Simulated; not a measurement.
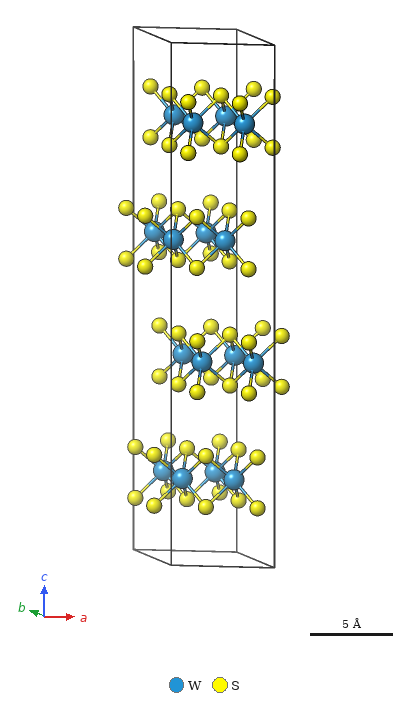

*The structure as given in the input (ball-and-stick view of the 2 × 2 repeat of the cell, with the vacuum cut short, seen slightly off an axis; bonded neighbours outside the cell are drawn too).*

Near neighbours in the crystal (not all of them lie inside the picture): W has 6 S at 2.42 Å; S has 3 W at 2.42 Å.

Run report: WS2, single-point calculation

- system: WS2 (12 atoms in the cell)
- method: DFT PBE, scalar-relativistic, plane waves, PAW, PAW set soft_1, no spin polarisation

The structure derives from a Materials Project entry.

**Input file**
```yaml
crystal:
  lattice:
    - [3.1879684908, 0.0, 0.0]
    - [-1.5939842454, 2.7608616995, 0.0]
    - [0.0, 0.0, 37.7502763483]
  atoms:
    - { symbol: W, position: [0.715634993, 0.3333333333, 0.4023825027] }
    - { symbol: W, position: [0.5411999332, 0.3333333333, 0.793461495] }
    - { symbol: W, position: [0.4588000668, 0.6666666667, 0.206538505] }
    - { symbol: W, position: [0.284365007, 0.6666666667, 0.5976174973] }
    - { symbol: S, position: [0.7921384212, 0.3333333333, 0.1649198989] }
    - { symbol: S, position: [0.6177160191, 0.3333333333, 0.556000309] }
    - { symbol: S, position: [0.3823175398, 0.6666666667, 0.3607651434] }
    - { symbol: S, position: [0.2078755358, 0.6666666667, 0.7518415218] }
    - { symbol: S, position: [0.7921244642, 0.3333333333, 0.2481584782] }
    - { symbol: S, position: [0.6176824602, 0.3333333333, 0.6392348566] }
    - { symbol: S, position: [0.3822839809, 0.6666666667, 0.443999691] }
    - { symbol: S, position: [0.2078615788, 0.6666666667, 0.8350801011] }
basis:
  ecutwfc: 420
kpoints:
  mp_grid: { grid: [12, 12, 1] }
hamiltonian:
  xc: pbe
  pseudopotentials: { kind: paw, paw: { folder: soft_1 } }
scf:
  occupations: { method: gaussian, width: 0.05 }
output:
  forces: true
  stress: true
  eigenvalues: true
  write_density: true
  write_potential: true
  elf: true
  volumetric_format: npy
```

Hardware: 4 threads of Arm Neoverse N1, 98 GiB of memory available, shared host.

Launched with:
```bash
dft run input.yaml --threads 4 --pin off --max-ram 8192MiB --backend cpu --events-out ev --progress --plain --runs-dir out
```

**The program's output**
```
Engine: dft, aarch64-unknown-linux-gnu
Pseudopotentials: kind: paw
Pseudopotential: W, paw, valence charge 14, recommended cutoff 420 eV (normal), [file]
Pseudopotential: S, paw, valence charge 6, recommended cutoff 420 eV (normal), [file]
Functional definition: PBE
  parameter kappa = 0.804
  parameter beta = 0.06672455060314922
  exchange = pbe_x(kappa = kappa, mu = beta*pi^2/3)
  correlation = pbe_c(beta = beta)
Crystal: 12 atoms, lattice volume = 332.261 Å³
Basis set: ecut = 420 eV, 6547 PW (Γ), exchange–correlation on 48×48×512 points (8 copies of the dense FFT grid, shifted against one another)
Bands: 64, of which v1, the nominal top of the filled ones, is band 52 counted from 1 (51 counted from 0)
Symmetry: 2 space group operations
Space group: P-1 (ITA 2), of the structure as read, at distance tolerance 6.9e-5 Å
k-points: 74 of 144
Non-local potential: W, projectors of the file, l = 0: 3, l = 1: 2, l = 2: 2, l = 3: 1
Non-local potential: S, projectors of the file, l = 0: 2, l = 1: 2, l = 2: 1
PAW form: soft (Blöchl's): semilocal exchange-correlation on the pseudo side does not see the compensation charge
PAW one-centre angular grid: W, 590 points (default); XC on 64 Gauss nodes
PAW one-centre angular grid: S, 110 points (default); XC on 64 Gauss nodes
Initial density: superposition of atomic densities (neutral atoms: chi_scale 0, normalization atom)
Initial wavefunctions: pseudopotential atomic-orbital guess
Functional: x = pbe(κ = 0.804, μ = 0.2195149727645171), c = pbe(β = 0.06672455060314922)
SCF iter   1: F=—  HF=-48771.813873 eV  |F-HF|=—  |Δ(HF+E_count)|=         —  Δρ=3.85e-2  dr2=5.62e0  ethr=3.10e-3  ⟨swp⟩=7.6  Hψ=22853  notcnv=0
preconditioner: auto → Resta (q_TF=auto, 2.248 Å⁻¹)  ε∞=5.0  [insulator: Δε(μ)=1.579 eV  Ē_g=8.644 eV  σ=0.050 eV  W_gap=1.00  n_scr=26 (ndim 8)  ℏωp=17.3 eV  f_vac=0.321  D(μ)=0.00/eV (n_scr^D=0)  ε∞_Penn≈5.0  vacuum switching on, ρ_ref=5.4e-3 e/Å³]
SCF iter   2: F=—  HF=-48770.482528 eV  |F-HF|=—  |Δ(HF+E_count)|=    1.33e0  Δρ=1.70e-2  dr2=1.58e0  ethr=3.10e-3  ⟨swp⟩=3.0  Hψ=8521  notcnv=0  defer=428
SCF iter   3: F=—  HF=-48770.199984 eV  |F-HF|=—  |Δ(HF+E_count)|=   2.83e-1  Δρ=9.05e-3  dr2=2.73e-1  ethr=1.52e-3  ⟨swp⟩=2.4  Hψ=6599  notcnv=0  defer=428
SCF iter   4: F=—  HF=-48770.148547 eV  |F-HF|=—  |Δ(HF+E_count)|=   5.14e-2  Δρ=1.75e-3  dr2=2.21e-2  ethr=2.63e-4  ⟨swp⟩=3.1  Hψ=8766  notcnv=0  defer=428
SCF iter   5: F=—  HF=-48770.149423 eV  |F-HF|=—  |Δ(HF+E_count)|=   8.77e-4  Δρ=4.59e-4  dr2=1.50e-3  ethr=2.12e-5  ⟨swp⟩=2.1  Hψ=6866  notcnv=0  defer=428
SCF iter   6: F=—  HF=-48770.149811 eV  |F-HF|=—  |Δ(HF+E_count)|=   3.88e-4  Δρ=2.82e-4  dr2=1.92e-3  ethr=1.44e-6  ⟨swp⟩=2.9  Hψ=9045  notcnv=0  defer=434
SCF iter   7: F=—  HF=-48770.149650 eV  |F-HF|=—  |Δ(HF+E_count)|=   1.61e-4  Δρ=1.13e-4  dr2=8.91e-5  ethr=1.44e-6  ⟨swp⟩=1.9  Hψ=5773  notcnv=0  defer=434
SCF iter   8: F=—  HF=-48770.149535 eV  |F-HF|=—  |Δ(HF+E_count)|=   1.15e-4  Δρ=2.05e-5  dr2=2.99e-6  ethr=8.57e-8  ⟨swp⟩=2.2  Hψ=6870  notcnv=0  defer=434
SCF iter   9: F=—  HF=-48770.149535 eV  |F-HF|=—  |Δ(HF+E_count)|=   4.12e-7  Δρ=9.83e-6  dr2=8.65e-7  ethr=2.88e-9  ⟨swp⟩=2.8  Hψ=7884  notcnv=0  defer=434
SCF iter  10: F=-48770.149535 eV  HF=-48770.149535 eV  |F-HF|=6.48e-8  |Δ(HF+E_count)|=   1.00e-7  Δρ=3.56e-6  dr2=9.53e-8  ethr=9.62e-11  ⟨swp⟩=19.1  Hψ=45692  notcnv=0
SCF 1 converged in 10 iterations: F = -48770.149535 eV  dr2 = 9.53e-8
  greatest PAW one-centre occupation: 0.999 electrons in one spin orbital (limit 2), on the W atom at site 3 (counted from 0), in its partial waves of l = 0
```

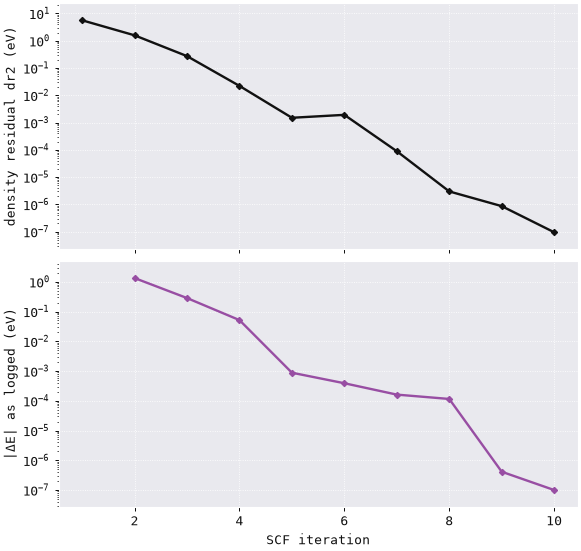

*Convergence of the self-consistent field: density residual dr2 and size of the energy change against the SCF iteration.*

The residual falls almost steadily, with no more than small rises.

```
WARN: The output density's exchange-correlation potential varies sharply where the density is thin. Do not read a vacuum level from v_tot or v_xc, or from such a field of the output density. On a cell that repeats whose density bears no net charge and no dipole along the vacuum's axis use v_es (v_loc + v_h of the components); under efield.dipole_correction with no amplitude use v_es + v_field, which holds any external_charges[].barrier, or the levels of the report's work_function block, which leave it out; under a non-zero efield.amplitude the vacuum is tilted and has no level; on a cell that repeats and bears such a dipole with no correction it is tilted too, and efield.dipole_correction with no amplitude gives each side of its ramp a level where efield: is served; in a cell that repeats whose density bears a net charge (total_charge, or a fill off its count) it is curved and has none; of a slab under crystal.periodic whose density bears no net charge use v_es, which has a level on each side, short of where the two are joined; of another it falls or rises all the way out and has none; of a slab beside external_charges read slab_vacuum_level instead, which it has where they leave it neutral. The grid or the basis barely resolves most such structure, and the values can differ between equally converged runs; as a rule a tighter scf.convergence.dr2_threshold does not remove it. Where the density itself ripples (under the LDA too) a higher basis.ecutwfc lessens it. The files hold the spikes' plane waves up to the density's cutoff. Files: v_tot_of_output_density and the like, and their columns of v_z.tsv (output.write_potential); v_xc_of_output_density and the like, and their columns of v_comp_z.tsv (output.write_potential_components). Measured: with its Gaussian average of σ = 0.25 Å subtracted twice, the exchange-correlation potential is over 0.1 eV at 35 of the grid points where the equally averaged density (valence and model cores) is under 1e-3 e/Å³, and 0.174 eV at the most among them, at an averaged density of 6.5e-8 e/Å³. See output.write_potential in the manual, Limitations
SCF converged after 10 iterations
Free energy (F): -48770.149535 eV
Harris-Foulkes:  -48770.149535 eV  (|F-HF|=6.48e-8)
Internal energy: -48770.149535 eV  (E = F + TS)
E sigma→0 (E₀):  -48770.149535 eV
Fermi energy:    6.002802 eV
--- Per-component energies (eV) ---
  E_band       = -1372.508352
  E_kinetic    = 2531.462205
  E_local      = -48870.539331  (includes V_loc(G=0)·N_el)
  E_nonlocal   = 174.940940
  E_hartree    = 23551.451231
  E_xc         = -1781.598117
  E_vxc        = -1586.737010  (∫ρ·V_xc dr)
  E_paw        = -39178.376365  (= ΣΔE_a)
  E_vpaw       = -724.526048  (= ΣTr[D̂ρ^β])
  E_aug_tail   = 0.000617  (compensation charges beyond the density's cutoff)
  E_ewald      = 14802.509284
  E_smearing   = -0.000000  (= −TS)
  E_closure    = 0.000000  (closes the sum)
  Σ components = -48770.149535   (vs F -48770.149535, Δ=0.00e0)
--- Forces (eV/Å), atoms counted from 1 ---
  atom   1  W     -0.00019037     0.00012073    -0.00027142
  atom   2  W      0.00051981     0.00004423     0.00074201
  atom   3  W     -0.00051981    -0.00004423    -0.00074201
  atom   4  W      0.00019037    -0.00012073     0.00027142
  atom   5  S     -0.00009560    -0.00000004     0.00198334
  atom   6  S     -0.00000115    -0.00007140     0.00091209
  atom   7  S     -0.00005683     0.00003872     0.00058465
  atom   8  S      0.00007773     0.00003856     0.00225989
  atom   9  S     -0.00007773    -0.00003856    -0.00225989
  atom  10  S      0.00005683    -0.00003872    -0.00058465
  atom  11  S      0.00000115     0.00007140    -0.00091209
  atom  12  S      0.00009560     0.00000004    -0.00198334
  max |Σ_I F_I| component: 9.53e-22 eV/Å
--- Stress (GPa, compression-positive) ---
       -0.010489       0.000054       0.008394
        0.000054      -0.010016       0.000056
        0.008394       0.000056       0.003923
  P = ⅓ Tr σ = -0.0055 GPa (-0.055 kbar)
--- Band table (eV; the first three rows and the last of 74) ---
  k-point 0: bands = ["-68.9662", "-68.9662", "-68.9659", "-68.9659", "-33.2088", "-33.2088", "-33.2084", "-33.2084", "-33.0609", "-33.0609", "-33.0609", "-33.0609", "-33.0606", "-33.0606", "-33.0606", "-33.0606", "-9.7119", "-9.7070", "-9.7018", "-9.6977", "-8.0938", "-8.0838", "-8.0726", "-8.0633", "-1.3597", "-1.3163", "-1.2653", "-1.2218", "2.1814", "2.1816", "2.1816", "2.1819", "2.1826", "2.1826", "2.1826", "2.1826", "2.6864", "2.8276", "3.0062", "3.1694", "3.4046", "3.4047", "3.4053", "3.4058", "3.4063", "3.4067", "3.4067", "3.4069", "4.8273", "4.9453", "5.0764", "5.1782", "7.8932", "7.8933", "7.8944", "7.8950", "7.8955", "7.8958", "7.8965", "7.8966", "8.0389", "8.0394", "8.0409", "8.0433"]
  k-point 1: bands = ["-68.9651", "-68.9651", "-68.9648", "-68.9648", "-33.2048", "-33.2048", "-33.2044", "-33.2044", "-33.0833", "-33.0833", "-33.0830", "-33.0830", "-33.0661", "-33.0661", "-33.0658", "-33.0658", "-9.5986", "-9.5937", "-9.5885", "-9.5843", "-8.0516", "-8.0420", "-8.0312", "-8.0222", "-1.2236", "-1.1803", "-1.1293", "-1.0857", "1.8850", "1.8856", "1.8864", "1.8865", "2.2924", "2.2928", "2.2936", "2.2936", "2.3741", "2.4666", "2.5702", "2.6511", "3.2266", "3.2275", "3.2285", "3.2289", "3.5308", "3.5729", "3.6386", "3.7119", "4.7946", "4.8940", "5.0015", "5.0830", "7.7249", "7.7474", "7.7716", "7.7914", "7.7917", "7.8196", "7.8271", "7.8415", "7.9380", "7.9412", "7.9453", "7.9483"]
  k-point 2: bands = ["-68.9621", "-68.9621", "-68.9618", "-68.9618", "-33.1937", "-33.1937", "-33.1934", "-33.1934", "-33.1441", "-33.1441", "-33.1437", "-33.1437", "-33.0803", "-33.0803", "-33.0800", "-33.0800", "-9.2757", "-9.2709", "-9.2658", "-9.2617", "-7.9320", "-7.9233", "-7.9136", "-7.9056", "-0.8558", "-0.8133", "-0.7632", "-0.7202", "1.1975", "1.1992", "1.2008", "1.2019", "1.7928", "1.8478", "1.9078", "1.9546", "2.5978", "2.5986", "2.5995", "2.5996", "2.8108", "2.8119", "2.8131", "2.8136", "3.5177", "3.5778", "3.6592", "3.7376", "4.5972", "4.6469", "4.6982", "4.7353", "7.2544", "7.3305", "7.4327", "7.5330", "7.7186", "7.7226", "7.7276", "7.7312", "7.7698", "7.8139", "7.8564", "7.8844"]
  k-point 73: bands = ["-68.9499", "-68.9499", "-68.9495", "-68.9495", "-33.3866", "-33.3866", "-33.3862", "-33.3862", "-33.1484", "-33.1484", "-33.1480", "-33.1480", "-33.1381", "-33.1381", "-33.1377", "-33.1377", "-7.6095", "-7.6086", "-7.6044", "-7.6037", "-7.3447", "-7.3442", "-7.3394", "-7.3391", "-1.4341", "-1.4271", "-1.4194", "-1.4131", "-0.0955", "-0.0852", "-0.0822", "-0.0733", "0.5979", "0.6155", "0.6493", "0.6650", "1.6278", "1.6294", "1.6310", "1.6318", "2.8767", "2.9005", "2.9105", "2.9306", "3.7442", "3.7479", "3.7520", "3.7550", "4.0928", "4.1062", "4.1075", "4.1185", "7.8536", "7.8549", "7.8562", "7.8570", "8.2771", "8.2889", "8.3159", "8.3256", "8.9453", "9.0188", "9.0710", "9.1499"]
```

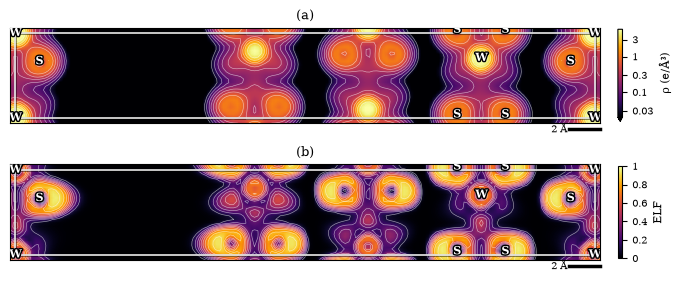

*(a) valence pseudo-density; (b) electron localisation function on the (110) plane of the conventional cell.*

W–S (2.42 Å): the density is about 0.62 e/Å³ at the midpoint; the ELF is about 0.50 at the midpoint. The density dies away to nearly zero in the voids. The strong features right at W lie inside the PAW spheres (semicore, d or f shells) and say nothing about bonding. Core electrons are frozen (PAW), so the fields are smoothed inside the atomic spheres.

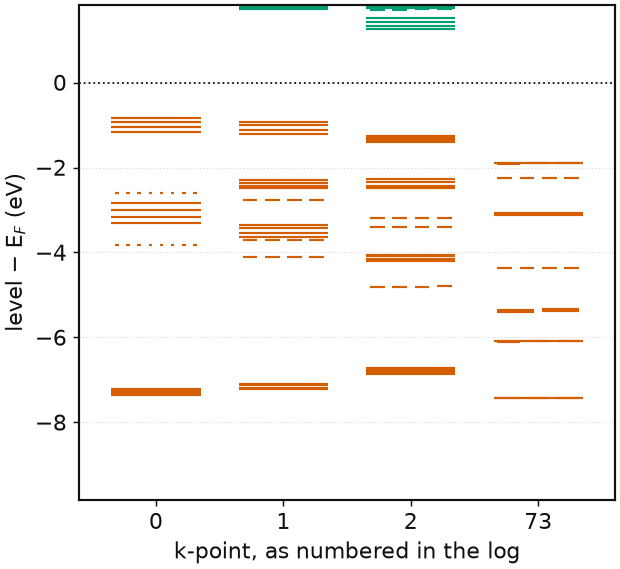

*Kohn–Sham levels near the Fermi level (dotted) at the few k-points that the log prints; levels within 0.02 eV of each other stand side by side.*

Among these points the highest filled and lowest empty levels are 2.08 eV apart; the gap on the full mesh, 1.65 eV, has an edge at a point that isn't printed.

**Summary**

```json
{"quantity": "outcome", "value": "converged"}
{"quantity": "space group (tolerance 0.01 Å)", "value": "P-1 (2)"}
{"quantity": "electrons treated", "value": "104"}
{"quantity": "free energy", "value": "−48770.1495 eV"}
{"quantity": "Fermi energy", "value": "6.003 eV"}
{"quantity": "gap on the k-point mesh", "value": "1.65 eV"}
{"quantity": "pressure", "value": "−0.01 GPa"}
{"quantity": "largest force (length of the vector)", "value": "0.002 eV/Å"}
{"quantity": "wall time", "value": "74 s (CPU time 4.7 min)"}
{"quantity": "peak memory", "value": "1.5 GiB"}
```

The program warns: the exchange-correlation potential is rough where the density is thin. Spin–orbit coupling is left out, which matters for W.
